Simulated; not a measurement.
# Phonons of SnSb under compression and expansion

SnSb (space group Fm3̄m, No. 225), a = 6.086 Å. Phonons computed with PBEsol in the unnamed code at this volume V and at 0.97 and 1.03 V.

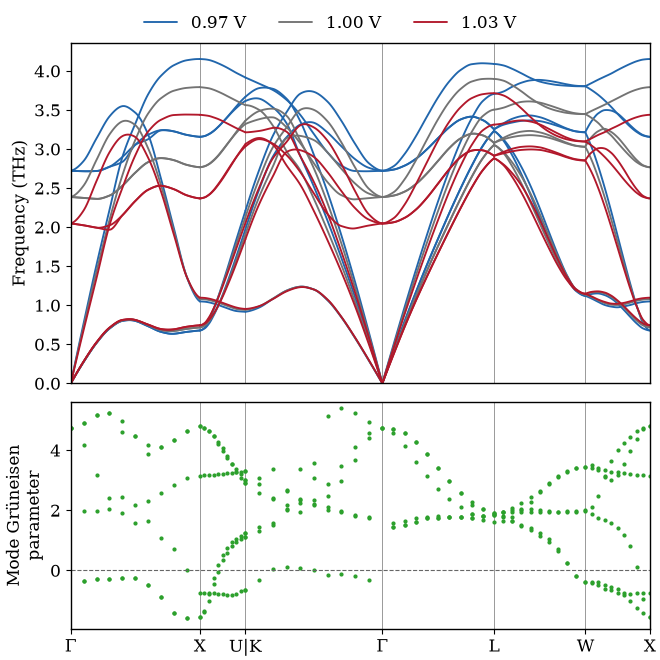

From 97 to 103 % of the volume the highest frequency goes from 4.15 THz to 3.71 THz. Not every branch softens on expansion: branch 1 between U and X, about 20 % of the way from U hardens. The lower panel gives the mode Grüneisen parameters, −d ln ω / d ln V, one dot for each branch and wavevector. Their median on this path is 1.98. The lowest, −1.6, is negative: that mode hardens when the crystal expands.

Measured cost of this study's runs, whether or not they are used above (unnamed code, PBEsol, SnSb, 2 atoms, cutoff 420 eV), all on 4 threads of Arm Neoverse V2, shared host:

| run | k-mesh | q-mesh | runs | wall time |
| --- | --- | --- | --- | --- |
| SCF | 6×6×6 | – | 1 | 0.87 s |
| cell relaxation | 12×12×12 | – | 2 | 3.5 to 3.9 s each |
| DFPT phonons | 12×12×12 | – | 1 | 9.9 s |
| DFPT phonons | 12×12×12 | 4×4×4 | 3 | 4.7 to 5 min each |
| SCF | 12×12×12 | – | 2 | 0.91 to 0.98 s each |
